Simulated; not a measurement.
# Lattice dynamics of TmB2 (P6/mmm)

How does TmB2 (P6/mmm) vibrate, and is this structure a minimum?

Method: DFT PBEsol, scalar-relativistic, plane waves, PAW.

In doubt: a part-filled 4f shell, where there is one, can sit in one of many states (steps 2, 3, 4, 7, 8), so energies may not be the lowest and differences between runs may mislead; derivatives with an open 4f shell can jump between states (steps 2, 3, 4, 7, 8), which bears on forces and vibrations; warnings of the run leave room for a lower electronic state (step 3), so energies may not be the lowest and differences between runs may mislead.

## 1. The starting structure

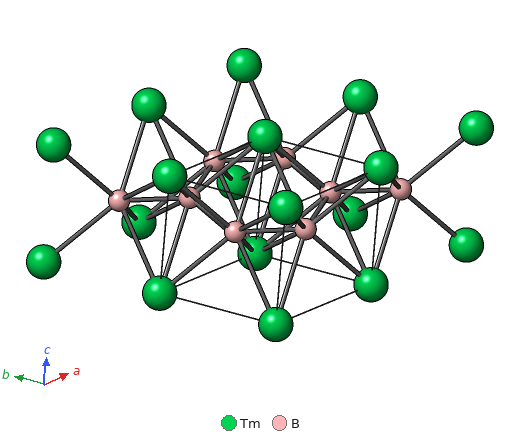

The cell as given, from a free direction (thulium green, boron pink). 2×2×1 cells are drawn. Some periodic images of atoms are drawn too.

## 2. A magnetic order at the starting cell, 3 atoms

Phonons depend on the magnetic state, so simple orders are compared first, at the starting cell. This run starts ferromagnetic.

Contents of input.yaml:

```yaml
crystal:
  lattice:
    - [3.2573, 0.0, 0.0]
    - [-1.62865, 2.8209045477, 0.0]
    - [0.0, 0.0, 3.7473]
  atoms:
    - { symbol: Tm, position: [0.0, 0.0, 0.0], spin: 2.0 }
    - { symbol: B, position: [0.3333333333, 0.6666666667, 0.5] }
    - { symbol: B, position: [0.6666666667, 0.3333333333, 0.5] }
kpoints:
  mp_grid: { grid: [12, 12, 8] }
hamiltonian:
  xc: pbesol
scf:
  occupations: { method: gaussian, width: 0.05 }
  max_iter: 100
output:
  forces: true
  stress: true
  eigenvalues: true
  populations: true
magnetization:
  spin_polarized: true
```

The run is started by

```console
$ dft run input.yaml --threads 4 --pin off --max-ram 14336MiB --backend cpu --events-out ev --progress --plain --runs-dir out
```

Numbers of over 12 decimals in the logs are rounded to 6 here.

Log:

```text
[...]
k-point 130 ↓: bands = [... 11 lower, 13.9995, 14.1178, 14.4102, 14.4102, 14.4679, 21.2649, 22.8976, 23.4983, ... 1 higher]
--- Löwdin populations: 3 sites ---
  site symbol       q [e]    m [muB]
     0     Tm     22.7802     1.4771
     1      B      3.0967     0.0419
     2      B      3.0967     0.0419
  spilling = 0.000910 (of n_electrons = 29.000000)
[key lines of the parts left out:]
SCF converged after 30 iterations
Magnetization: 1.5661 μB (15.2830 up, 13.7170 down)
Free energy (F): -13102.308527 eV
Fermi energy:    14.431722 eV
P = ⅓ Tr σ = -3.4271 GPa (-34.271 kbar)
```

Run time: 48 s. Hardware: 4 threads of Arm Neoverse N1, shared host; peak memory 0.46 GiB.

This step gave:

```yaml
magnetization: 1.566 μB
absolute_magnetization: 1.635 μB
site_moments: 1.559, 0.01120, 0.01120 μB
pressure: -3.427 GPa
volume_per_atom: 11.48 Å³
gap_on_the_k_mesh: 0 eV
```

The cell carries a net spin moment of 1.57 μB and an absolute one of 1.63 μB.

## 3. A magnetic order at the starting cell, 6 atoms

Phonons depend on the magnetic state, so simple orders are compared first, at the starting cell. This run starts antiferromagnetic, q = (0.5, 0.5, 0.5).

System of this step: TmB2 (P6/mmm). It takes space group P6/mmm (No. 191, hexagonal). Conventional cell: a = 3.257 Å, b = 3.257 Å, c = 3.747 Å, α = 90.00°, β = 90.00°, γ = 120.00°. Nearest to Tm lie 12 B at 2.65 Å. Nearest to B lie 3 B at 1.88 Å and 6 Tm at 2.65 Å. Farther neighbours are not listed.

input.yaml, the sections that differ from step 2:

```yaml
crystal:
  lattice:
    - [-1.62865, -2.8209045477, 0.0]
    - [1.62865, -2.8209045477, -3.7473]
    - [1.62865, -2.8209045477, 3.7473]
  atoms:
    - { symbol: Tm, position: [0.0, 0.5, 0.5], spin: -2.0 }
    - { symbol: Tm, position: [0.0, 0.0, 0.0], spin: 2.0 }
    - { symbol: B, position: [0.6666666667, 0.0833333333, 0.5833333333] }
    - { symbol: B, position: [0.6666666667, 0.5833333333, 0.0833333333] }
    - { symbol: B, position: [0.3333333333, 0.4166666667, 0.9166666667] }
    - { symbol: B, position: [0.3333333333, 0.9166666667, 0.4166666667] }
kpoints:
  mp_grid: { grid: [10, 10, 10] }
# hamiltonian, scf, output, magnetization: as in step 2
```

Log:

```text
[...]
Crystal: 6 atoms, lattice volume = 68.864 Å³
Basis set: ecut = 420 eV, 1373 PW (Γ), exchange–correlation on 48×72×72 points (8 copies of the dense FFT grid, shifted against one another)
Bands: 38, of which v1, the nominal top of the filled ones, is band 29 counted from 1 (28 counted from 0)
Symmetry: 8 space group operations
[...]
--- Löwdin populations: 6 sites ---
  site symbol       q [e]    m [muB]
     0     Tm     22.7805    -1.4958
     1     Tm     22.7805     1.4958
     2      B      3.0967    -0.0091
     3      B      3.0967     0.0091
     4      B      3.0967     0.0091
     5      B      3.0967    -0.0091
  spilling = 0.000901 (of n_electrons = 58.000000)
[key lines of the parts left out:]
SCF converged after 38 iterations
Magnetization: -0.0000 μB (29.0000 up, 29.0000 down)
Free energy (F): -26204.584019 eV
Fermi energy:    14.438926 eV
P = ⅓ Tr σ = -3.3248 GPa (-33.248 kbar)
```

Run time: 11 min. Hardware: 4 threads; peak memory 1.2 GiB.

The cell carries a net spin moment of 0.00 μB and an absolute one of 3.19 μB, so the moments cancel.

## 4. A magnetic order at the starting cell, 6 atoms (run 2)

Phonons depend on the magnetic state, so simple orders are compared first, at the starting cell. This run starts antiferromagnetic, q = (0, 0, 0.5).

input.yaml, the sections that differ from step 3:

```yaml
crystal:
  lattice:
    - [1.62865, 2.8209045477, 0.0]
    - [-1.62865, 2.8209045477, 0.0]
    - [0.0, 0.0, 7.4946]
  atoms:
    - { symbol: Tm, position: [0.0, 0.0, 0.0], spin: 2.0 }
    - { symbol: Tm, position: [0.0, 0.0, 0.5], spin: -2.0 }
    - { symbol: B, position: [0.3333333333, 0.3333333334, 0.25] }
    - { symbol: B, position: [0.3333333333, 0.3333333334, 0.75] }
    - { symbol: B, position: [0.6666666667, 0.6666666666, 0.25] }
    - { symbol: B, position: [0.6666666667, 0.6666666666, 0.75] }
kpoints:
  mp_grid: { grid: [12, 12, 4] }
# hamiltonian, scf, output, magnetization: as in step 3
```

Log:

```text
[...]
Crystal: 6 atoms, lattice volume = 68.864 Å³
Basis set: ecut = 420 eV, 1369 PW (Γ), exchange–correlation on 48×48×108 points (8 copies of the dense FFT grid, shifted against one another)
Bands: 38, of which v1, the nominal top of the filled ones, is band 29 counted from 1 (28 counted from 0)
Symmetry: 24 space group operations
[...]
--- Löwdin populations: 6 sites ---
  site symbol       q [e]    m [muB]
     0     Tm     22.7795     1.4827
     1     Tm     22.7795    -1.4827
     2      B      3.0971    -0.0157
     3      B      3.0971     0.0157
     4      B      3.0971     0.0157
     5      B      3.0971    -0.0157
  spilling = 0.000908 (of n_electrons = 58.000000)
[key lines of the parts left out:]
SCF converged after 33 iterations
Magnetization: 0.0000 μB (29.0000 up, 29.0000 down)
Free energy (F): -26204.619996 eV
Fermi energy:    14.430940 eV
P = ⅓ Tr σ = -3.5096 GPa (-35.096 kbar)
```

It took 2.4 min on 4 threads; peak memory 0.82 GiB; 9.4 min of CPU time.

The cell carries a net spin moment of 0.00 μB and an absolute one of 3.25 μB, so the moments cancel.

## 5. A magnetic order at the starting cell, 6 atoms (run 3)

Phonons depend on the magnetic state, so simple orders are compared first, at the starting cell. This run starts antiferromagnetic, q = (0.5, 0.5, 0).

input.yaml, the sections that differ from step 4:

```yaml
crystal:
  lattice:
    - [1.62865, 2.8209045477, 0.0]
    - [0.0, 0.0, 3.7473]
    - [4.88595, -2.8209045477, 0.0]
  atoms:
    - { symbol: Tm, position: [0.0, 0.0, 0.0], spin: 2.0 }
    - { symbol: Tm, position: [0.5, 0.0, 0.5], spin: -2.0 }
    - { symbol: B, position: [0.5, 0.5, 0.8333333333] }
    - { symbol: B, position: [0.0, 0.5, 0.3333333333] }
    - { symbol: B, position: [0.5, 0.5, 0.1666666667] }
    - { symbol: B, position: [1.0, 0.5, 0.6666666667] }
kpoints:
  mp_grid: { grid: [10, 8, 6] }
# hamiltonian, scf, output, magnetization: as in step 4
```

Log:

```text
Tm: projections on atomic orbitals take those of the free atom [Kr 4d10] 4f13 5s2 5p6 5d0 6s2, of charge +0.00 (hamiltonian.pseudopotentials.projection_atoms); the dataset's partial waves leave at most 2.0e-4 of an orbital's norm unspanned inside its sphere
Engine: dft, aarch64-unknown-linux-gnu
Pseudopotentials: kind: paw
[...]
End of that report.
Error: an SCF of a search over open shells used up what the SCFs ahead of it had left of `scf.max_iter`, one limit on all the SCFs of a step, of which they took 98, which ends the run. Ahead of it the run had converged on a state at a free energy of -26204.585826 eV, which is not given out: the interim result, where the run kept one, holds its report. With `scf.max_iter` left out, such an SCF is given up if it does n [...]
[key lines of the parts left out:]
Magnetization: -0.0001 μB (29.0000 up, 29.0000 down)
Free energy (F): -26204.585826 eV
Fermi energy:    14.434077 eV
P = ⅓ Tr σ = -3.3135 GPa (-33.135 kbar)
```

Run time: 8.9 min. Hardware: 4 threads; peak memory 1.9 GiB.

The run stopped without converging, so none of its numbers is a property of the system.

## 6. The orders compared

An antiferromagnetic start is carried into the relaxation if it ends more than 3 meV per atom below the ferromagnetic start.

Numbers from this step:

* start carried on: ferromagnetic

Orders, by row:

```csv
starting order,atoms,energy from the first start (meV/atom),largest moment (μB),gap on mesh (eV),net moment of the cell (μB),order kept
ferromagnetic,3,0,1.56,0,1.57,yes
"antiferromagnetic, q = (0.5, 0.5, 0.5)",6,6,1.56,0,0,yes
"antiferromagnetic, q = (0, 0, 0.5)",6,-0.8,1.56,0,0,yes
```

The start carried on is the ferromagnetic one. 1 of the orders tried did not finish, so a lower one may be missing.

## 7. Relaxation

The cell and atoms are relaxed, since residual forces and stress would shift the frequencies.

System of this step: TmB2 (P6/mmm). Symmetry: P6/mmm, No. 191, hexagonal system. Conventional cell: a = 3.257 Å, b = 3.257 Å, c = 3.747 Å, α = 90.00°, β = 90.00°, γ = 120.00°. Tm has 12 B at 2.65 Å nearest. Nearest to B lie 3 B at 1.88 Å and 6 Tm at 2.65 Å. Farther neighbours are not listed.

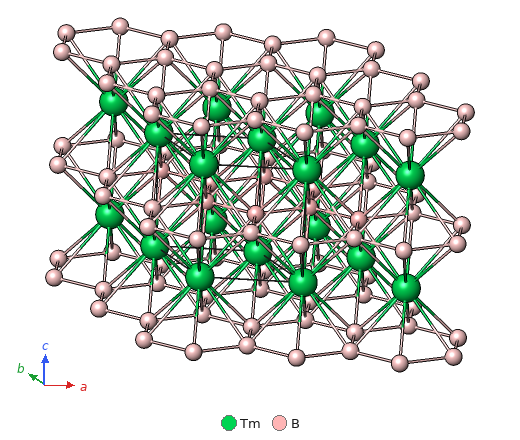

The cell of this step (thulium green, boron pink). 2×2×1 cells are drawn. Some periodic images of atoms are drawn too.

input.yaml, the sections that differ from step 5:

```yaml
crystal:
  lattice:
    - [3.2573, 0.0, 0.0]
    - [-1.62865, 2.8209045477, 0.0]
    - [0.0, 0.0, 3.7473]
  atoms:
    - { symbol: Tm, position: [0.0, 0.0, 0.0], spin: 1.7 }
    - { symbol: B, position: [0.3333333333, 0.6666666667, 0.5] }
    - { symbol: B, position: [0.6666666667, 0.3333333333, 0.5] }
kpoints:
  mp_grid: { grid: [15, 15, 12] }
scf:
  occupations: { method: gaussian, width: 0.1 }
relax:
  adjacent_minimum: "off"
  f_tol: 0.005
  max_steps: 80
  cell: { stress_tol: 0.05 }
# hamiltonian, output, magnetization: as in step 5
```

Log:

```text
[...]
Crystal: 3 atoms, lattice volume = 34.432 Å³
Basis set: ecut = 420 eV, 709 PW (Γ), exchange–correlation on 48×48×54 points (8 copies of the dense FFT grid, shifted against one another)
Bands: 20, of which v1, the nominal top of the filled ones, is band 15 counted from 1 (14 counted from 0)
Symmetry: 24 space group operations
[...]
k-points: 189 of 2700
[...]
Starting moments: Σ|m| = 1.7 μB on 1 of 3 sites
[...]
SCF iter   1: F=—  HF=-13103.169909 eV  |F-HF|=—  |Δ(HF+E_count)|=         —  Δρ=7.52e-2 (↑6.49e-2 ↓7.52e-2)  dr2=6.14e0  dr2_m=1.61e-2  M=1.521 μB ∫|m|=1.549 μB  β_m=0.30  ethr=3.10e-3  ⟨swp⟩=5.9  Hψ=42265  notcnv=0
[...]
SCF iter  19: F=-13102.323662 eV  HF=-13102.323662 eV  |F-HF|=9.99e-9  |Δ(HF+E_count)|=   1.94e-9  Δρ=6.70e-6 (↑4.02e-7 ↓6.70e-6)  dr2=1.07e-8  dr2_m=3.59e-9  M=1.542 μB ∫|m|=1.625 μB  ethr=8.52e-12  ⟨swp⟩=5.9  Hψ=36445  notcnv=0
SCF 1 converged in 19 iterations: F = -13102.323662 eV  dr2 = 1.07e-8
[...]
relax step   1: F+E_penalty+E_count = -13102.32366227 eV  Δ(F+E_penalty+E_count) = +0.000e0 eV  max|allowed force component| = 8.635e-17 eV/Å  Δτ_max = 0.0000 Å  P = -3.478 GPa  Ω = 34.432 Å³  (19 SCF iters, dr2 threshold 1.00e-7 eV, accepted)
Crystal: 3 atoms, lattice volume = 33.883 Å³
[...]
SCF iter   9: F=-13102.343707 eV  HF=-13102.343707 eV  |F-HF|=8.87e-9  |Δ(HF+E_count)|=   9.67e-8  Δρ=8.66e-6 (↑2.37e-6 ↓8.66e-6)  dr2=9.61e-9  dr2_m=7.19e-9  M=1.525 μB ∫|m|=1.623 μB  ethr=2.23e-11  ⟨swp⟩=7.1  Hψ=50247  notcnv=0
SCF 2 converged in 9 iterations: F = -13102.343707 eV  dr2 = 9.61e-9
relax step   2: F+E_penalty+E_count = -13102.34370658 eV  Δ(F+E_penalty+E_count) = -2.004e-2 eV  max|allowed force component| = 1.480e-16 eV/Å  Δτ_max = 0.0000 Å  P = -0.881 GPa  Ω = 33.883 Å³  energy of the carried Pulay correction = +4.610e-4 eV  (9 SCF iters, dr2 threshold 3.00e-7 eV, accepted)
Crystal: 3 atoms, lattice volume = 33.550 Å³
Basis set: ecut = 420 eV, 661 PW (Γ), exchange–correlation on 48×48×54 points (8 copies of the dense FFT grid, shifted against one another)
[...]
SCF iter  11: F=-13102.344361 eV  HF=-13102.344361 eV  |F-HF|=2.05e-8  |Δ(HF+E_count)|=   9.26e-9  Δρ=9.06e-6 (↑6.58e-7 ↓9.06e-6)  dr2=1.86e-8  dr2_m=6.14e-9  M=1.534 μB ∫|m|=1.627 μB  ethr=4.10e-12  ⟨swp⟩=2.0  Hψ=28706  notcnv=0
SCF 3 converged in 11 iterations: F = -13102.344361 eV  dr2 = 1.86e-8
relax step   3: F+E_penalty+E_count = -13102.34436109 eV  Δ(F+E_penalty+E_count) = -6.545e-4 eV  max|allowed force component| = 2.220e-16 eV/Å  Δτ_max = 0.0000 Å  P = +0.638 GPa  Ω = 33.550 Å³  energy of the carried Pulay correction = +7.926e-4 eV  (11 SCF iters, dr2 threshold 3.00e-7 eV, accepted)
[...]
relax step   4: F+E_penalty+E_count = -13102.34456490 eV  Δ(F+E_penalty+E_count) = -2.038e-4 eV  max|allowed force component| = 1.419e-16 eV/Å  Δτ_max = 0.0000 Å  P = -0.007 GPa  Ω = 33.689 Å³  energy of the carried Pulay correction = +6.534e-4 eV  (9 SCF iters, dr2 threshold 3.00e-7 eV, accepted)
[...]
SCF iter   9: F=-13102.344010 eV  HF=-13102.344010 eV  |F-HF|=5.46e-12  |Δ(HF+E_count)|=  1.64e-11  Δρ=1.95e-7 (↑1.25e-8 ↓1.95e-7)  dr2=3.73e-12  dr2_m=2.90e-12  M=1.530 μB ∫|m|=1.626 μB  ethr=1.00e-12  ⟨swp⟩=6.6  Hψ=47733  notcnv=0
SCF 5 converged in 9 iterations: F = -13102.344010 eV  dr2 = 3.73e-12
relax step   5: F+E_penalty+E_count = -13102.34401010 eV  Δ(F+E_penalty+E_count) = +5.548e-4 eV  max|allowed force component| = 1.850e-16 eV/Å  Δτ_max = 0.0000 Å  P = -0.023 GPa  Ω = 33.689 Å³  stress off target by 2.83e-2 GPa  SCF on the basis re-selected at this cell (its energy is not comparable with the rows above)  (9 SCF iters)
basis re-selected at this cell: Δ(F+E_penalty+E_count) = +5.548e-4 eV, ΔP = -0.016 GPa vs the last step (what re-selecting the basis moved, of the pressure what is left beyond the Pulay correction that the steps carried, after the strain that the cell walked since its last selection, with what the two solves' SCF thresholds leave and, on support functions, any second-order correction that the steps lacked; it is no m [...]
SCF converged after 9 iterations
Magnetization: 1.5303 μB (15.2652 up, 13.7348 down)
Absolute magnetization: 1.6233 μB (∫|ρ↑−ρ↓|, with the PAW one-centre terms)
[...]
Per-site moments (μB) at R_I (Å): [(1.526899, 1.091928), (0.013699, 0.763535), (0.013699, 0.763535)]
Free energy (F): -13102.344010 eV
[...]
Internal energy: -13102.291558 eV  (E = F + TS)
E sigma→0 (E₀):  -13102.317784 eV
Entropy (-TS):   -0.052452 eV (-17.484 meV/atom)
Fermi energy:    14.803229 eV
[...]
--- Stress (GPa, compression-positive) ---
       -0.028333       0.000000       0.000000
       -0.000000      -0.028333       0.000000
        0.000000       0.000000      -0.012679
  P = ⅓ Tr σ = -0.0231 GPa (-0.231 kbar)
--- Band table (eV; the first three rows and the last of 378) ---
  k-point 0 ↑: bands = [... 11 lower, 13.7004, 14.1066, 14.2418, 14.3179, 14.3179, 21.2283, 21.2283, 21.4405, ... 1 higher]
  k-point 1 ↑: bands = [... 11 lower, 13.4786, 13.7004, 14.3944, 14.3944, 15.0801, 20.7660, 20.7660, 21.0518, ... 1 higher]
  k-point 2 ↑: bands = [... 11 lower, 13.4905, 13.7005, 14.6013, 14.6013, 15.9948, 19.8705, 19.8705, 20.5863, ... 1 higher]
  k-point 188 ↓: bands = [... 11 lower, 14.3676, 14.6924, 14.6924, 14.8214, 14.8333, 21.5146, 23.5656, 23.9000, ... 1 higher]
--- Relaxed structure (4 steps of the walk, 4 accepted, 1 SCFs on fresh bases) ---
  F+E_penalty+E_count = -13102.34401010 eV   max|allowed force component| = 1.850e-16 eV/Å   (the final SCF, on the basis selected at the relaxed cell)
  cell:  # Å, volume = 33.6892 Å³
    - [3.206014, 0.0, 0.0]
    - [-1.603007, 2.776490, 0.0]
    - [0.0, 0.0, 3.784683]
  atoms:
    - { symbol: Tm, position: [0, 0, 0.0] }
    - { symbol: B, position: [0.333333, 0.666667, 0.5] }
    - { symbol: B, position: [0.666667, 0.333333, 0.5] }
--- Löwdin populations: 3 sites ---
  site symbol       q [e]    m [muB]
     0     Tm     22.7926     1.4331
     1      B      3.0907     0.0462
     2      B      3.0907     0.0462
  spilling = 0.000895 (of n_electrons = 29.000000)
```

It took 65 s on 4 threads; peak memory 0.59 GiB; 4.1 min of CPU time.

Step by step:

```csv
step,energy less that of the first step (eV),largest force component (eV/Å),pressure (GPa),volume (Å³)
1,0.0000,0.0000,-3.48,34.43
2,-0.0200,0.0000,-0.88,33.88
3,-0.0207,0.0000,0.64,33.55
4,-0.0209,0.0000,-0.01,33.69
5*,-0.0203,0.0000,-0.02,33.69
```

Relaxation steps marked * repeat the geometry before them on a plane-wave basis chosen anew for their cell, so energy and pressure can jump there.

Forces are held to the 24 operations that the run works with; a distortion that breaks them can't arise in this run.

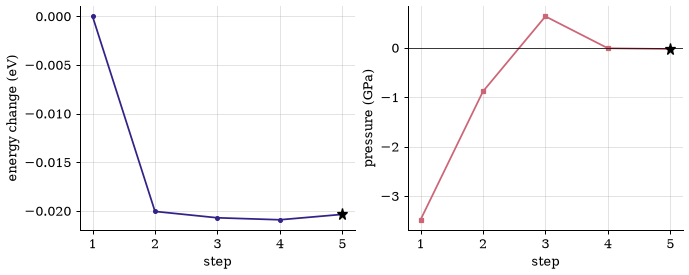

Energy and pressure along the relaxation. Stars mark steps on a basis chosen anew.

```csv
"conventional cell, symmetrised",before,after,change
a (Å),3.257,3.206,-1.6 %
b (Å),3.257,3.206,-1.6 %
c (Å),3.747,3.785,+1.0 %
volume (Å³/atom),11.48,11.23,-2.2 %
```

Final coordinates:

```xyz
3
Lattice="3.2060 0.0000 0.0000 -1.6030 2.7765 0.0000 0.0000 0.0000 3.7847" Properties=species:S:1:pos:R:3 pbc="T T T"
Tm    0.0000    0.0000    0.0000
B     0.0000    1.8510    1.8923
B     1.6030    0.9255    1.8923
```

Numbers from this step:

| Property | Result |
| --- | --- |
| magnetization | 1.530 μB |
| absolute magnetization | 1.623 μB |
| site moments | 1.527, 0.01370, 0.01370 μB |
| pressure | -0.02312 GPa |
| volume per atom | 11.23 Å³ |

In this step the volume went from 11.48 to 11.23 Å³/atom.

## 8. Relaxing to small forces for the phonons

Phonons need a cell at rest on their own settings, so the relaxation is repeated with tight tolerances on forces and stress on the k mesh and occupations of the first response run.

input.yaml, the sections that differ from step 7:

```yaml
crystal:
  lattice:
    - [3.2060142187, 0.0, 0.0]
    - [-1.6030071093, 2.7764897583, 0.0]
    - [0.0, 0.0, 3.7846830583]
  atoms:
    - { symbol: Tm, position: [0.0, 0.0, 0.0], spin: 1.68 }
    - { symbol: B, position: [0.3333333333, 0.6666666667, 0.5] }
    - { symbol: B, position: [0.6666666667, 0.3333333333, 0.5] }
scf:
  occupations: { method: gaussian, width: 0.15 }
relax:
  adjacent_minimum: "off"
  f_tol: 0.001
  max_steps: 60
  cell: { stress_tol: 0.01 }
# kpoints, hamiltonian, output, magnetization: as in step 7
```

Log:

```text
[...]
Crystal: 3 atoms, lattice volume = 33.689 Å³
Basis set: ecut = 420 eV, 661 PW (Γ), exchange–correlation on 48×48×54 points (8 copies of the dense FFT grid, shifted against one another)
Bands: 20, of which v1, the nominal top of the filled ones, is band 15 counted from 1 (14 counted from 0)
Symmetry: 24 space group operations
[...]
- [-1.603261, 2.776929, 0]
    - [0, 0, 3.785188]
  atoms:
    - { symbol: Tm, position: [0, 0, 0] }
    - { symbol: B, position: [0.333333, 0.666667, 0.5] }
    - { symbol: B, position: [0.666667, 0.333333, 0.5] }
--- Löwdin populations: 3 sites ---
  site symbol       q [e]    m [muB]
     0     Tm     22.7911     1.4360
     1      B      3.0915     0.0445
     2      B      3.0915     0.0445
  spilling = 0.000893 (of n_electrons = 29.000000)
[key lines of the parts left out:]
SCF converged after 10 iterations
Magnetization: 1.5299 μB (15.2650 up, 13.7350 down)
Free energy (F): -13102.374288 eV
Fermi energy:    14.796743 eV
P = ⅓ Tr σ = -0.0037 GPa (-0.037 kbar)
```

The job ended after 54 s (4 threads; peak memory 0.59 GiB; 3.3 min of CPU time).

Little changed from the start: no atom moved by 0.005 Å and no cell edge by 0.1 %.

Numbers from this step:

| Item | Value |
| --- | --- |
| absolute magnetization | 1.619 μB |
| site moments | 1.527, 0.01298, 0.01298 μB |
| pressure | -0.003687 GPa |

The forces vanish by symmetry and the pressure is -0.004 GPa, within the tolerances set. The cell now holds 11.23 Å³/atom.

(Continued in part 2 of 2.)

[Logs are printed without paths, hosts, clocks, repeated set-up lines and the standing remarks that a program may print on its own settings, such as how far it seeks lower states.]

[Hosts, paths, dates, database ids (printed as entryN), source tags and the programs' standing remarks are cut or masked in the printed files.]
